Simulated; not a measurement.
# Relaxation around Ba on the Sr site in SrO

Ba on the Sr site in SrO, a crystal with space group Fm3̄m: charge state −1, in a supercell of 54 atoms whose total spin moment was set to 1 μB. The atoms were relaxed with r²SCAN.

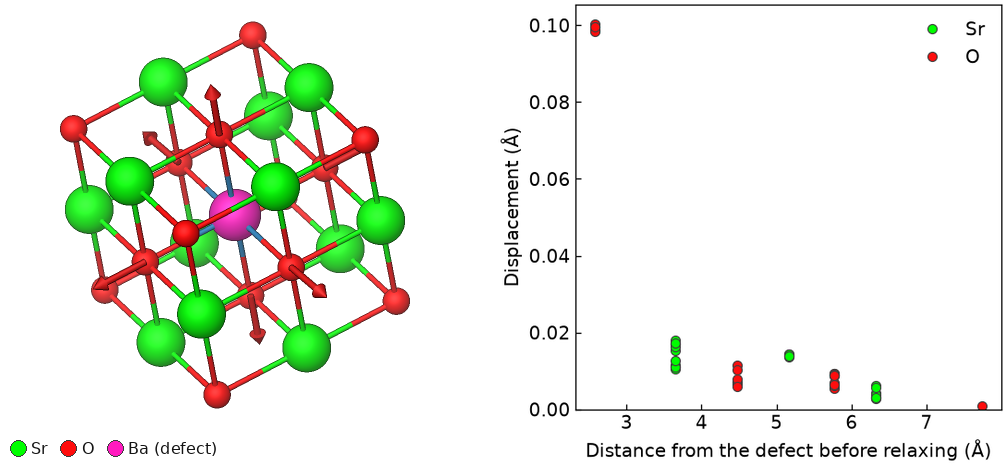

Left: the surroundings of the defect before relaxing, with arrows 15 times as long as the displacements. Right: how far each other atom moves.

The nearest neighbours of the Ba atom are six O. Their distance from it grows from 2.58 to 2.68 Å on average. The largest displacement of another atom is 0.10 Å; beyond 5.5 Å, half the shortest distance between a defect and its periodic image, no atom moves by more than 0.01 Å.

Measured cost: 5.8 min on 4 threads of Arm Neoverse V1, shared host (relaxation of atoms, r2SCAN, spin-polarised, BaSr26O27, 54 atoms, charge -1, k-mesh 1×1×1, cutoff 500 eV).
